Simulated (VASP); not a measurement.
# A VASP study of Te2Pt (Moncheite) (LDA): structure first, properties next, part 4 of 5

Aim: relax Te2Pt (Moncheite) with LDA, compute its properties on that cell and hold them against experiment. The start is a cell from a database of measured crystal structures.

VASP 6.6.1, plane waves and PAW; the level of theory is named at each step.

So far. Step 5 (Bands along the symmetry lines (LDA)): There is no gap at this level. Step 6 (Total and projected DOS (LDA)): The finer mesh and the other smearing move the Fermi level by +0.04 eV from the 6×6×4 run, a small shift, which tests the Fermi level alone. Of the states within 0.3 eV of the Fermi level, the largest shares in the PAW spheres are Te p 29 % and Pt d 29 %. The rest lies in smaller channels or between the spheres. The relaxed cell has a = 4.017, c = 5.122 Å (conventional setting).

The database entry behind the starting cell differs from later determinations by our own check (about 0.4 % short, ideal inner coordinate), so it need not match the best structure at ambient conditions.

## Step 7: Zone-centre phonons (LDA)

Level of this step: LDA; plane waves and PAW (Te, Pt) (VASP).

Zone-centre modes test whether the atoms sit at a minimum within this cell. IBRION = 8 takes the force constants from linear response, which needs tightly converged orbitals.

File INCAR:

```
SYSTEM = Te2Pt
PREC = Accurate
ENCUT = 400
EDIFF = 1E-08
NELM = 100
ISMEAR = 1
SIGMA = 0.2
LREAL = .FALSE.
ALGO = Normal
GGA = CA
NBANDS = 17
LASPH = .TRUE.
LORBIT = 11
LWAVE = .FALSE.
LCHARG = .FALSE.
KPAR = 2
IBRION = 8
ISIF = 2
```

File POSCAR:

```
Te2Pt
1.0
    4.0172852372      0.0000000000      0.0000000000
   -2.0086426186      3.4790710697      0.0000000000
    0.0000000000      0.0000000000      5.1216661010
Te Pt
2 1
Direct
    0.3333333333      0.6666666667      0.2623624959
    0.6666666667      0.3333333333      0.7376375041
    0.0000000000      0.0000000000      0.0000000000
```

File KPOINTS:

```
Automatic mesh
0
Gamma
11 11 8
0 0 0
```

PAW data sets: Te and Pt (LDA family, release 64).

Command:

```console
$ mpirun -np 2 vasp_std
```

The log of the run:

```text
[... set-up lines as in an earlier step ...]
 entering main loop
       N       E                     dE             d eps       ncg     rms          rms(c)
DAV:   1     0.877657331331E+02    0.87766E+02   -0.80292E+03  3812   0.884E+02
DAV:   2    -0.130578251425E+02   -0.10082E+03   -0.98158E+02  4705   0.182E+02
DAV:   3    -0.167936853465E+02   -0.37359E+01   -0.36986E+01  4538   0.363E+01
DAV:   4    -0.168441280101E+02   -0.50443E-01   -0.50425E-01  4998   0.452E+00
DAV:   5    -0.168450110670E+02   -0.88306E-03   -0.88304E-03  4757   0.510E-01    0.138E+01
DAV:   6    -0.165307747660E+02    0.31424E+00   -0.21768E+00  3894   0.125E+01    0.887E+00
DAV:   7    -0.164224181380E+02    0.10836E+00   -0.55586E-01  3848   0.715E+00    0.384E+00
DAV:   8    -0.163865874759E+02    0.35831E-01   -0.84161E-02  4041   0.240E+00    0.948E-01
DAV:   9    -0.163853342137E+02    0.12533E-02   -0.73508E-03  4287   0.660E-01    0.475E-01
DAV:  10    -0.163852176033E+02    0.11661E-03   -0.10433E-03  4244   0.217E-01    0.843E-02
DAV:  11    -0.163851946462E+02    0.22957E-04   -0.14464E-04  4140   0.816E-02    0.356E-02
DAV:  12    -0.163851953465E+02   -0.70022E-06   -0.90082E-06  4701   0.193E-02    0.274E-02
DAV:  13    -0.163851949345E+02    0.41195E-06   -0.12582E-06  4130   0.728E-03    0.720E-03
DAV:  14    -0.163851945527E+02    0.38185E-06   -0.13943E-06  4019   0.968E-03    0.182E-03
DAV:  15    -0.163851945539E+02   -0.12708E-08   -0.69494E-08  4249   0.162E-03
   1 F= -.16385195E+02 E0= -.16384207E+02  d E =-.296146E-02
 Linear response reoptimize wavefunctions to high precision
DAV:   1    -0.163851945530E+02    0.97111E-09   -0.57388E-09  3949   0.657E-04
DAV:   2    -0.163851945530E+02   -0.34561E-10   -0.18283E-10  2016   0.927E-05
 Linear response DOF=           4
 Linear response progress:
  Degree of freedom:   1/  4
       N       E                     dE             d eps       ncg     rms          rms(c)
RMM:   1    -0.446242203793E-01   -0.44624E-01    0.33277E-02 41339   0.110E+00
RMM:   2    -0.436434294654E-01    0.98079E-03   -0.15237E-03 25725   0.225E-01    0.932E-02
RMM:   3    -0.435155238187E-01    0.12791E-03   -0.63381E-05 27194   0.492E-02    0.608E-02
RMM:   4    -0.433982800405E-01    0.11724E-03   -0.24012E-05 28198   0.263E-02    0.860E-03
RMM:   5    -0.433958019380E-01    0.24781E-05   -0.68003E-07 28536   0.556E-03    0.480E-03
RMM:   6    -0.433955924557E-01    0.20948E-06   -0.73381E-08 28876   0.181E-03    0.183E-03
RMM:   7    -0.433957850918E-01   -0.19264E-06   -0.59914E-09 29171   0.502E-04    0.687E-04
RMM:   8    -0.433955317294E-01    0.25336E-06    0.19971E-07 29501   0.163E-04    0.137E-04
RMM:   9    -0.433953962073E-01    0.13552E-06    0.90387E-08 29505   0.711E-05    0.291E-05
RMM:  10    -0.433953865593E-01    0.96480E-08    0.10499E-08 29689   0.454E-05    0.126E-05
 first order change of Fermi-energy  -0.65121E-05
 force on displaced ion       1 direction 1 :  -5.823   0.000  -0.000
 Linear response progress:
  Degree of freedom:   2/  4
       N       E                     dE             d eps       ncg     rms          rms(c)
RMM:   1    -0.562971457387E-01   -0.56297E-01    0.33030E-02  9062   0.110E+00
RMM:   2    -0.543298681557E-01    0.19673E-02   -0.16887E-03  5816   0.234E-01    0.142E-01
RMM:   3    -0.541620791380E-01    0.16779E-03   -0.14054E-04  6210   0.667E-02    0.986E-02
RMM:   4    -0.540485687537E-01    0.11351E-03   -0.58147E-05  6241   0.432E-02    0.493E-02
RMM:   5    -0.539905823064E-01    0.57986E-04   -0.16932E-05  6302   0.235E-02    0.108E-02
RMM:   6    -0.539974211569E-01   -0.68389E-05   -0.69171E-07  6373   0.503E-03    0.561E-03
RMM:   7    -0.539977514145E-01   -0.33026E-06   -0.16881E-07  6457   0.181E-03    0.132E-03
RMM:   8    -0.539969538671E-01    0.79755E-06   -0.10342E-07  6484   0.812E-04    0.463E-04
RMM:   9    -0.539966866852E-01    0.26718E-06   -0.71070E-08  6657   0.124E-04    0.954E-05
RMM:  10    -0.539966986375E-01   -0.11952E-07   -0.37276E-08  6697   0.731E-05    0.592E-05
RMM:  11    -0.539966695595E-01    0.29078E-07   -0.88154E-08  6779   0.449E-05    0.132E-05
RMM:  12    -0.539966744567E-01   -0.48971E-08   -0.46240E-08  6806   0.365E-05    0.680E-06
 first order change of Fermi-energy  -0.75354E+00
 force on displaced ion       1 direction 3 :  -0.000   0.000  -8.387
 Linear response progress:
  Degree of freedom:   3/  4
       N       E                     dE             d eps       ncg     rms          rms(c)
RMM:   1    -0.260416383370E+00   -0.26042E+00   -0.26760E-01 15549   0.327E+00
RMM:   2    -0.254350402539E+00    0.60660E-02   -0.64007E-03 13783   0.472E-01    0.166E-01
RMM:   3    -0.254358091980E+00   -0.76894E-05   -0.26012E-04 14895   0.103E-01    0.101E-01
RMM:   4    -0.254826458628E+00   -0.46837E-03   -0.36014E-04 15490   0.104E-01    0.147E-02
RMM:   5    -0.254816801767E+00    0.96569E-05   -0.20701E-05 15261   0.278E-02    0.747E-03
RMM:   6    -0.254842908007E+00   -0.26106E-04   -0.57320E-07 15781   0.482E-03    0.171E-03
RMM:   7    -0.254823175954E+00    0.19732E-04   -0.14552E-07 15695   0.180E-03    0.764E-04
RMM:   8    -0.254818834696E+00    0.43413E-05   -0.20808E-07 15635   0.111E-03    0.151E-04
RMM:   9    -0.254817760612E+00    0.10741E-05   -0.55574E-08 16495   0.436E-04    0.946E-05
RMM:  10    -0.254817830276E+00   -0.69664E-07    0.15237E-08 15916   0.210E-04    0.228E-05
RMM:  11    -0.254817832771E+00   -0.24951E-08   -0.24289E-08 16548   0.840E-05    0.110E-05
 first order change of Fermi-energy   0.46565E-04
 force on displaced ion       3 direction 1 : -12.276   0.000   0.000
 Linear response progress:
  Degree of freedom:   4/  4
       N       E                     dE             d eps       ncg     rms          rms(c)
RMM:   1    -0.271119448418E+00   -0.27112E+00   -0.26934E-01  6440   0.327E+00
RMM:   2    -0.264878568855E+00    0.62409E-02   -0.62069E-03  5625   0.487E-01    0.184E-01
RMM:   3    -0.264770747756E+00    0.10782E-03   -0.38286E-04  6105   0.120E-01    0.105E-01
RMM:   4    -0.265113063851E+00   -0.34232E-03   -0.40489E-04  6282   0.105E-01    0.226E-02
RMM:   5    -0.265169380251E+00   -0.56316E-04   -0.22353E-05  6168   0.272E-02    0.743E-03
RMM:   6    -0.265173033223E+00   -0.36530E-05   -0.33020E-07  6447   0.363E-03    0.240E-03
RMM:   7    -0.265155685726E+00    0.17347E-04   -0.63446E-08  6425   0.146E-03    0.821E-04
RMM:   8    -0.265147033573E+00    0.86522E-05   -0.30494E-08  6513   0.606E-04    0.188E-04
RMM:   9    -0.265146171758E+00    0.86181E-06   -0.38408E-09  6556   0.230E-04    0.614E-05
RMM:  10    -0.265145935507E+00    0.23625E-06   -0.30689E-09  6613   0.943E-05    0.146E-05
RMM:  11    -0.265145899817E+00    0.35690E-07   -0.27995E-08  6821   0.632E-05    0.707E-06
RMM:  12    -0.265145938048E+00   -0.38232E-07   -0.14050E-08  6760   0.540E-05    0.144E-06
RMM:  13    -0.265145931987E+00    0.60615E-08   -0.10172E-08  6681   0.516E-05    0.811E-07
 first order change of Fermi-energy  -0.32778E-03
 force on displaced ion       3 direction 3 :   0.000   0.000 -10.978
 Linear response finished
```

Wall time 15 min (2 MPI ranks of AMD EPYC 7R43, shared host); peak memory 1.6 GiB; 30 min of CPU time.

OUTCAR, selected parts (step 7):

```text
   k-points           NKPTS =    110   k-points in BZ     NKDIM =    110   number of bands    NBANDS=     17

   NELECT =      22.0000    total number of electrons

  Total        0.0652626      0.0652626     -0.1653905      0.0000000      0.0000000     -0.0000000
  in kB        1.4607223      1.4607223     -3.7018082      0.0000000      0.0000000     -0.0000000
  external PRESSURE =      -0.2601212 kB  Pullay stress =       0.0000000 kB

 POSITION                                       TOTAL-FORCE (eV/Angst)
 -----------------------------------------------------------------------------------
     -0.00000      2.31938      1.34373        -0.000000      0.000000      0.036096
      2.00864      1.15969      3.77793         0.000000     -0.000000     -0.036096
      0.00000      0.00000      0.00000        -0.000000      0.000000      0.000000
 -----------------------------------------------------------------------------------
    total drift:                                0.000000     -0.000000     -0.000000

 Eigenvectors and eigenvalues of the dynamical matrix
 ----------------------------------------------------

   1 f  =    5.209261 THz    32.730750 2PiTHz  173.762234 cm-1    21.543762 meV
             X         Y         Z           dx          dy          dz
     -0.000000  2.319381  1.343733     0.000006    0.465428   -0.000000
      2.008643  1.159690  3.777933     0.000006    0.465428    0.000000
      0.000000  0.000000  0.000000    -0.000009   -0.752830    0.000000

   2 f  =    5.209261 THz    32.730750 2PiTHz  173.762234 cm-1    21.543762 meV
             X         Y         Z           dx          dy          dz
     -0.000000  2.319381  1.343733     0.465428   -0.000006   -0.000000
      2.008643  1.159690  3.777933     0.465428   -0.000006    0.000000
      0.000000  0.000000  0.000000    -0.752830    0.000009    0.000000

   3 f  =    4.927197 THz    30.958489 2PiTHz  164.353587 cm-1    20.377239 meV
             X         Y         Z           dx          dy          dz
     -0.000000  2.319381  1.343733     0.000000   -0.000000   -0.465564
      2.008643  1.159690  3.777933    -0.000000   -0.000000   -0.465564
      0.000000  0.000000  0.000000     0.000000    0.000000    0.752662

   4 f  =    4.647954 THz    29.203954 2PiTHz  155.039042 cm-1    19.222383 meV
             X         Y         Z           dx          dy          dz
     -0.000000  2.319381  1.343733    -0.000000   -0.000000   -0.707107
      2.008643  1.159690  3.777933    -0.000000   -0.000000    0.707107
      0.000000  0.000000  0.000000     0.000000    0.000000    0.000000

   5 f  =    3.247948 THz    20.407459 2PiTHz  108.339881 cm-1    13.432427 meV
             X         Y         Z           dx          dy          dz
     -0.000000  2.319381  1.343733    -0.000000   -0.707107   -0.000000
      2.008643  1.159690  3.777933     0.000000    0.707107    0.000000
      0.000000  0.000000  0.000000    -0.000000   -0.000000    0.000000

   6 f  =    3.247948 THz    20.407459 2PiTHz  108.339881 cm-1    13.432427 meV
             X         Y         Z           dx          dy          dz
     -0.000000  2.319381  1.343733     0.707107   -0.000000    0.000000
      2.008643  1.159690  3.777933    -0.707107    0.000000   -0.000000
      0.000000  0.000000  0.000000     0.000000   -0.000000    0.000000

   7 f/i=    0.000026 THz     0.000162 2PiTHz    0.000860 cm-1     0.000107 meV
             X         Y         Z           dx          dy          dz
     -0.000000  2.319381  1.343733     0.072815   -0.527328    0.000000
      2.008643  1.159690  3.777933     0.072815   -0.527328    0.000000
      0.000000  0.000000  0.000000     0.090034   -0.652028    0.000000

   8 f/i=    0.000026 THz     0.000162 2PiTHz    0.000860 cm-1     0.000107 meV
             X         Y         Z           dx          dy          dz
     -0.000000  2.319381  1.343733     0.527328    0.072815   -0.000000
      2.008643  1.159690  3.777933     0.527328    0.072815    0.000000
      0.000000  0.000000  0.000000     0.652028    0.090034    0.000000

   9 f/i=    0.001284 THz     0.008067 2PiTHz    0.042825 cm-1     0.005310 meV
             X         Y         Z           dx          dy          dz
     -0.000000  2.319381  1.343733     0.000000    0.000000    0.532212
      2.008643  1.159690  3.777933     0.000000    0.000000    0.532212
      0.000000  0.000000  0.000000    -0.000000    0.000000    0.658407

 ELASTIC MODULI CONTR FROM IONIC RELAXATION (kBar)
 Direction    XX          YY          ZZ          XY          YZ          ZX
 --------------------------------------------------------------------------------
 XX        -434.6609   -272.2611   -402.8131     -0.0000    170.3309      0.0000
 YY        -272.2611   -434.6609   -402.8131     -0.0000   -170.3309      0.0000
 ZZ        -402.8131   -402.8131   -459.0560     -0.0000     -0.0000      0.0000
 XY          -0.0000     -0.0000     -0.0000    -81.1999     -0.0000    141.2464
 YZ         170.3309   -170.3309     -0.0000     -0.0000   -357.2987      0.0000
 ZX           0.0000      0.0000      0.0000    141.2464      0.0000   -245.6967
 --------------------------------------------------------------------------------

[... 6 parts as in an earlier step ...]

[... 4 further parts left out ...]
```

Energies printed during the response cycles are not total energies of the cell.

Numbers from this step:

```yaml
bands: 17
irreducible_k_points: 110
pressure_of_the_cell: -0.02601 GPa
largest_force_of_the_cell: 0.03610 eV/Å
fermi_energy: 8.903 eV
```

The modes at Γ (shares of kinetic energy by element, %):

| mode | frequency (cm⁻¹) | symmetry | Te % | Pt % |
| --- | --- | --- | --- | --- |
| 1 | 0.0 | acoustic | 57 | 43 |
| 2 | 0.0 | acoustic | 57 | 43 |
| 3 | 0.0 | acoustic | 57 | 43 |
| 4 | 108.3 | Eg | 100 | 0 |
| 5 | 108.3 | Eg | 100 | 0 |
| 6 | 155.0 | A1g | 100 | 0 |
| 7 | 164.4 | A2u | 43 | 57 |
| 8 | 173.8 | Eu | 43 | 57 |
| 9 | 173.8 | Eu | 43 | 57 |

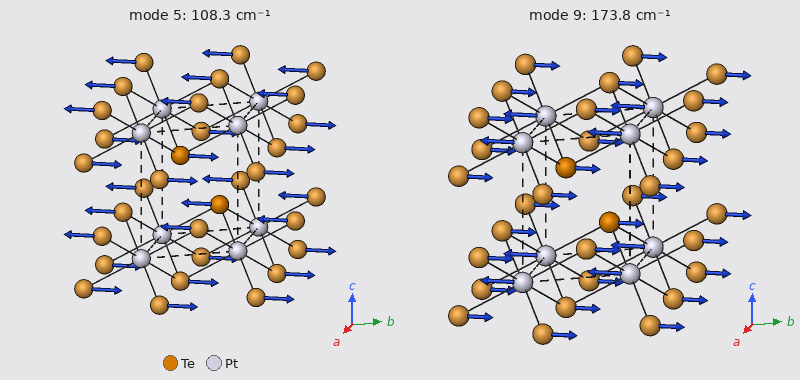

Displacement patterns of modes 5 and 9 at Γ; arrows are exaggerated. Some periodic images of atoms are drawn too.

The three acoustic modes come out at zero, and all others are real. By the characters of their eigenvectors the optical modes sort into (cm⁻¹) Raman active: Eg 108, A1g 155; infrared active: A2u 164, Eu 174. With a centre of inversion no mode is active in both.

## Step 8: Core-level energies (LDA)

Core levels shift with the potential at each site, so they tell like atoms on unlike sites apart.

File INCAR:

```
SYSTEM = Te2Pt
PREC = Accurate
ENCUT = 400
EDIFF = 1E-06
NELM = 100
ISMEAR = 0
SIGMA = 0.05
LREAL = .FALSE.
ALGO = Normal
GGA = CA
NBANDS = 17
LASPH = .TRUE.
LORBIT = 11
LWAVE = .FALSE.
LCHARG = .FALSE.
KPAR = 2
ICORELEVEL = 1
```

POSCAR is that of step 7.

File KPOINTS:

```
Automatic mesh
0
Gamma
6 6 4
0 0 0
```

Command:

```console
$ mpirun -np 2 vasp_std
```

The log of the run:

```text
[... set-up lines as in an earlier step ...]
 entering main loop
       N       E                     dE             d eps       ncg     rms          rms(c)
[... 14 cycles as in an earlier step ...]
   1 F= -.16382898E+02 E0= -.16382490E+02  d E =-.814909E-03
```

Wall time 22 s (2 MPI ranks); peak memory 0.25 GiB; 40 s of CPU time.

Parts of OUTCAR (step 8):

```text
   NELECT =      22.0000    total number of electrons

 the core state eigenenergies are
   1-  1s -31423.1087  2s  -4813.6499  2p  -4326.7293  3s   -947.1837  3p   -788.2696
       3d   -546.4184  4s   -150.1285  4p   -100.6763  4d    -28.4875
   2-  1s -31423.1087  2s  -4813.6499  2p  -4326.7293  3s   -947.1837  3p   -788.2696
       3d   -546.4184  4s   -150.1285  4p   -100.6763  4d    -28.4875
   3-  1s -77837.5872  2s -13678.3041  2p -11870.8019  3s  -3205.8588  3p  -2678.5000
       3d  -2104.9716  4s   -679.1125  4p   -505.7850  4d   -294.8001  4f    -59.3551
       5s    -89.9776  5p    -44.3634

 E-fermi :   8.9378

[... 19 parts as in an earlier step ...]

[... 2 further parts left out ...]
```

These are scalar-relativistic Kohn-Sham levels of the ground state, with no core hole, so they are not binding energies.

Numbers from this step:

| Item | Value |
| --- | --- |
| SCF cycles | 14 |
| irreducible k-points | 24 |
| free energy (TOTEN) | -16.38 eV |
| Fermi energy | 8.938 eV |
| pressure | 0.004192 GPa |

Kohn-Sham core levels. Core levels, by row:

| atom | shell | level below the Fermi level (eV) |
| --- | --- | --- |
| Te1 | 1s | 31432 |
| Te1 | 2s | 4823 |
| Te1 | 2p | 4336 |
| Te1 | 3s | 956.1 |
| Te1 | 3p | 797.2 |
| Te1 | 3d | 555.4 |
| Te1 | 4s | 159.1 |
| Te1 | 4p | 109.6 |
| Te1 | 4d | 37.43 |
| Te2 | 1s | 31432 |
| Te2 | 2s | 4823 |
| Te2 | 2p | 4336 |
| Te2 | 3s | 956.1 |
| Te2 | 3p | 797.2 |
| Te2 | 3d | 555.4 |
| Te2 | 4s | 159.1 |
| Te2 | 4p | 109.6 |
| Te2 | 4d | 37.43 |
| Pt3 | 1s | 77846 |
| Pt3 | 2s | 13687 |
| Pt3 | 2p | 11880 |
| Pt3 | 3s | 3215 |
| Pt3 | 3p | 2687 |
| Pt3 | 3d | 2114 |
| Pt3 | 4s | 688 |
| Pt3 | 4p | 514.7 |
| Pt3 | 4d | 303.7 |
| Pt3 | 4f | 68.29 |
| Pt3 | 5s | 98.92 |
| Pt3 | 5p | 53.3 |

Atoms of one element give levels within 0.1 eV of each other.

(Continued in part 5 of 5.)

[Lines on the potential files, build, host, timing and source positions are cut from VASP's logs without a mark.]

[Logs are printed without paths, hosts, clocks, repeated set-up lines and the standing remarks that a program may print on its own settings, such as how far it seeks lower states.]

[Hosts, paths, dates, database ids (printed as entryN), source tags and the programs' standing remarks are cut or masked in the printed files.]

[A measured line is paired with the nearest computed mode of its activity, which favours agreement.]

[In band tables of VASP the shares of atoms and orbitals are scaled to a sum of 1 inside the atoms' spheres.]
